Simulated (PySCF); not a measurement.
# MoO2F2: single-point calculation

MoO2F2, multiplicity 3, computed with PBE/def2-SVP, UKS, core potentials def2-svp (PySCF 2.14.0).

The geometry is that of the parent species in another charge or spin state. The geometry comes from this level: PBE0-D4/def2-TZVP.

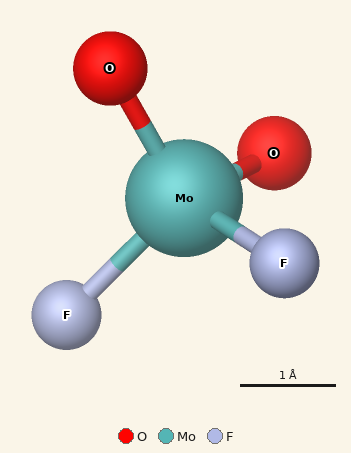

Figure 1. The input geometry (ball-and-stick view, seen at a tilt). Sticks mark near contacts. Bond lengths as drawn: F–Mo 1.84 Å and Mo–O 1.66 Å.

Input file (input.py)
```python
from pyscf import gto, dft

mol = gto.M(
    atom='''
O    0.625000  -1.039600   1.161700
Mo   0.005300  -0.015800   0.007500
O   -1.179200   0.880400   0.754700
F   -0.730300  -0.996600  -1.358700
F    1.328900   1.097900  -0.606700
''',
    basis='def2-svp',
    verbose=4,
    ecp={'Mo': 'def2-svp'},
    spin=2,
    max_memory=1860,
)

calc0 = dft.UKS(mol, xc='pbe')
calc0.grids.level = 5
calc0.conv_tol = 1e-10
calc0.kernel()
if not calc0.converged:
    calc0 = calc0.newton().run(calc0.mo_coeff, calc0.mo_occ)

etot = calc0.e_tot
print('E = %.10f Eh' % etot)
```

Hardware: 1 thread of Arm Neoverse V1, 24 GiB of memory available, shared host.

Run as:
```bash
OMP_NUM_THREADS=1 python input.py
```

Output
```
PySCF version 2.14.0

[INPUT] num. atoms = 5
[INPUT] num. electrons = 48
[INPUT] charge = 0
[INPUT] spin (= nelec alpha-beta = 2S) = 2
[INPUT] symmetry False subgroup None
[INPUT] Mole.unit = angstrom
[INPUT] Symbol           X                Y                Z      unit          X                Y                Z       unit  Magmom
[INPUT]  1 O      0.625000000000  -1.039600000000   1.161700000000 AA    1.181078827853  -1.964559279098   2.195294838907 Bohr   0.0
[INPUT]  2 Mo     0.005300000000  -0.015800000000   0.007500000000 AA    0.010015548460  -0.029857672768   0.014172945934 Bohr   0.0
[INPUT]  3 O     -1.179200000000   0.880400000000   0.754700000000 AA   -2.228365046087   1.663714880067   1.426176306209 Bohr   0.0
[INPUT]  4 F     -0.730300000000  -0.996600000000  -1.358700000000 AA   -1.380066988770  -1.883301055742  -2.567570885447 Bohr   0.0
[INPUT]  5 F      1.328900000000   1.097900000000  -0.606700000000 AA    2.511257046935   2.074730312160  -1.146496839774 Bohr   0.0

nuclear repulsion = 224.030300269716
number of shells = 35
number of NR pGTOs = 153
number of NR cGTOs = 87
basis = def2-svp
ecp = {'Mo': 'def2-svp'}

******** <class 'pyscf.dft.uks.UKS'> ********
method = UKS
initial guess = minao
damping factor = 0
level_shift factor = 0
DIIS = <class 'pyscf.scf.diis.CDIIS'>
diis_start_cycle = 1
diis_space = 8
diis_damp = 0
SCF conv_tol = 1e-10
SCF conv_tol_grad = None
SCF max_cycles = 50
direct_scf = True
direct_scf_tol = 1e-13
number electrons alpha = 25  beta = 23
XC library pyscf.dft.libxc version 7.0.0
    S. Lehtola, C. Steigemann, M. J.T. Oliveira, and M. A.L. Marques.,  SoftwareX 7, 1–5 (2018)
XC functionals = pbe
    J. P. Perdew, K. Burke, and M. Ernzerhof.,  Phys. Rev. Lett. 77, 3865 (1996)
    J. P. Perdew, K. Burke, and M. Ernzerhof.,  Phys. Rev. Lett. 78, 1396 (1997)
    J. P. Perdew, K. Burke, and M. Ernzerhof.,  Phys. Rev. Lett. 77, 3865 (1996)
    J. P. Perdew, K. Burke, and M. Ernzerhof.,  Phys. Rev. Lett. 78, 1396 (1997)
radial grids:
    Treutler-Ahlrichs [JCP 102, 346 (1995); DOI:10.1063/1.469408] (M4) radial grids

becke partition: Becke, JCP 88, 2547 (1988); DOI:10.1063/1.454033
pruning grids: <function nwchem_prune>
grids dens level: 5
symmetrized grids: False
atomic radii adjust function: <function treutler_atomic_radii_adjust>
small_rho_cutoff = 0
Set gradient conv threshold to 1e-05
tot grids = 221584
init E= -410.566396413592
  alpha nocc = 25  HOMO = -0.358592945895567  LUMO = -0.354946059821203
  beta  nocc = 23  HOMO = -0.64199994373867  LUMO = -0.622653018519022

WARN: HOMO -0.358592945895567 >= LUMO -0.622653018519022

cycle= 1 E= -417.503651844646  delta_E= -6.94  |g|= 0.908  |ddm|= 2.39
  alpha nocc = 25  HOMO = -0.130528786686848  LUMO = -0.0936689502269734
  beta  nocc = 23  HOMO = -0.209951178854916  LUMO = -0.180573658401105

WARN: HOMO -0.130528786686848 >= LUMO -0.180573658401105

cycle= 2 E= -414.309152303281  delta_E= 3.19  |g|= 2.99  |ddm|= 2.39
  alpha nocc = 25  HOMO = -0.0592121229146541  LUMO = -0.020431082838279
  beta  nocc = 23  HOMO = -0.29720162681319  LUMO = -0.275625042234378

WARN: HOMO -0.0592121229146541 >= LUMO -0.275625042234378

cycle= 3 E= -417.753662799824  delta_E= -3.44  |g|= 0.336  |ddm|= 2.09
  alpha nocc = 25  HOMO = -0.143158015731459  LUMO = -0.0964883255813447
  beta  nocc = 23  HOMO = -0.333849862487703  LUMO = -0.293643883571306

WARN: HOMO -0.143158015731459 >= LUMO -0.293643883571306

cycle= 4 E= -417.777622811857  delta_E= -0.024  |g|= 0.267  |ddm|= 0.471
  alpha nocc = 25  HOMO = -0.146322067924192  LUMO = -0.0975472739775114
  beta  nocc = 23  HOMO = -0.346794443387335  LUMO = -0.319979645542791

WARN: HOMO -0.146322067924192 >= LUMO -0.319979645542791

cycle= 5 E= -417.800421328427  delta_E= -0.0228  |g|= 0.116  |ddm|= 0.261
  alpha nocc = 25  HOMO = -0.134983144643621  LUMO = -0.0867643348211281
  beta  nocc = 23  HOMO = -0.338869659637616  LUMO = -0.305091416762988

WARN: HOMO -0.134983144643621 >= LUMO -0.305091416762988

cycle= 6 E= -417.806149494599  delta_E= -0.00573  |g|= 0.0148  |ddm|= 0.106
  alpha nocc = 25  HOMO = -0.134267326658352  LUMO = -0.085972180192325
  beta  nocc = 23  HOMO = -0.33880945587279  LUMO = -0.305099249834285

WARN: HOMO -0.134267326658352 >= LUMO -0.305099249834285

cycle= 7 E= -417.805908675657  delta_E= 0.000241  |g|= 0.0277  |ddm|= 0.0261
  alpha nocc = 25  HOMO = -0.133959763492749  LUMO = -0.085618777756018
  beta  nocc = 23  HOMO = -0.338840426285101  LUMO = -0.305147756857753

WARN: HOMO -0.133959763492749 >= LUMO -0.305147756857753

cycle= 8 E= -417.806243496421  delta_E= -0.000335  |g|= 0.00201  |ddm|= 0.0214
  alpha nocc = 25  HOMO = -0.133927715200883  LUMO = -0.0855562496173157
  beta  nocc = 23  HOMO = -0.338840599139647  LUMO = -0.305045427323098

WARN: HOMO -0.133927715200883 >= LUMO -0.305045427323098

cycle= 9 E= -417.806245142972  delta_E= -1.65e-06  |g|= 0.000447  |ddm|= 0.002
  alpha nocc = 25  HOMO = -0.133946919761684  LUMO = -0.0855916687574911
  beta  nocc = 23  HOMO = -0.338832008358955  LUMO = -0.304985398894562

WARN: HOMO -0.133946919761684 >= LUMO -0.304985398894562

cycle= 10 E= -417.806245233977  delta_E= -9.1e-08  |g|= 0.000154  |ddm|= 0.000571
  alpha nocc = 25  HOMO = -0.133943959648419  LUMO = -0.0855926906522377
  beta  nocc = 23  HOMO = -0.338826396012033  LUMO = -0.304976671459556

WARN: HOMO -0.133943959648419 >= LUMO -0.304976671459556

cycle= 11 E= -417.806245229537  delta_E= 4.44e-09  |g|= 0.000206  |ddm|= 0.000252
  alpha nocc = 25  HOMO = -0.133936711587093  LUMO = -0.0855872205987254
  beta  nocc = 23  HOMO = -0.338822549664938  LUMO = -0.304973066354101

WARN: HOMO -0.133936711587093 >= LUMO -0.304973066354101

cycle= 12 E= -417.806245245725  delta_E= -1.62e-08  |g|= 2.72e-05  |ddm|= 0.000166
  alpha nocc = 25  HOMO = -0.133939917259944  LUMO = -0.0855922635632389
  beta  nocc = 23  HOMO = -0.338825034082769  LUMO = -0.304973566238793

WARN: HOMO -0.133939917259944 >= LUMO -0.304973566238793

cycle= 13 E= -417.806245246153  delta_E= -4.27e-10  |g|= 6.44e-06  |ddm|= 3.95e-05
  alpha nocc = 25  HOMO = -0.133938328436287  LUMO = -0.0855910789090899
  beta  nocc = 23  HOMO = -0.338823699596282  LUMO = -0.304971886998889

WARN: HOMO -0.133938328436287 >= LUMO -0.304971886998889

cycle= 14 E= -417.806245246172  delta_E= -1.94e-11  |g|= 1.98e-06  |ddm|= 9.12e-06
  alpha nocc = 25  HOMO = -0.13393848282165  LUMO = -0.0855913007272449
  beta  nocc = 23  HOMO = -0.338823828071173  LUMO = -0.304971854724744
```

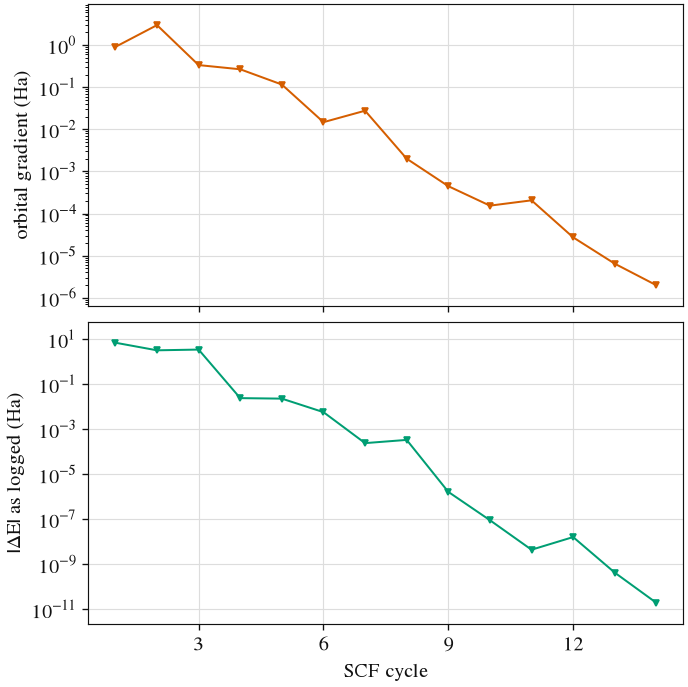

Figure 2. Convergence of the self-consistent field: orbital gradient and size of the energy change against the SCF cycle. The residual comes down, with one marked jump up, by a factor of about 3, at step 2.

```
WARN: HOMO -0.13393848282165 >= LUMO -0.304971854724744

Extra cycle  E= -417.806245246162  delta_E= 1e-11  |g|= 5.09e-06  |ddm|= 5.3e-06
converged SCF energy = -417.806245246162  <S^2> = 2.0061647  2S+1 = 3.004107
E = -417.8062452462 Eh
```

Key numbers

- outcome: converged
- total energy: −417.806245 hartree
- basis functions: 87
- ⟨S²⟩: 2.006
- dipole moment: 0.44 D
- wall time: 36 s
- peak memory: 0.46 GiB

Also noted for this run: the logged alpha LUMO, the gap or both are in doubt.
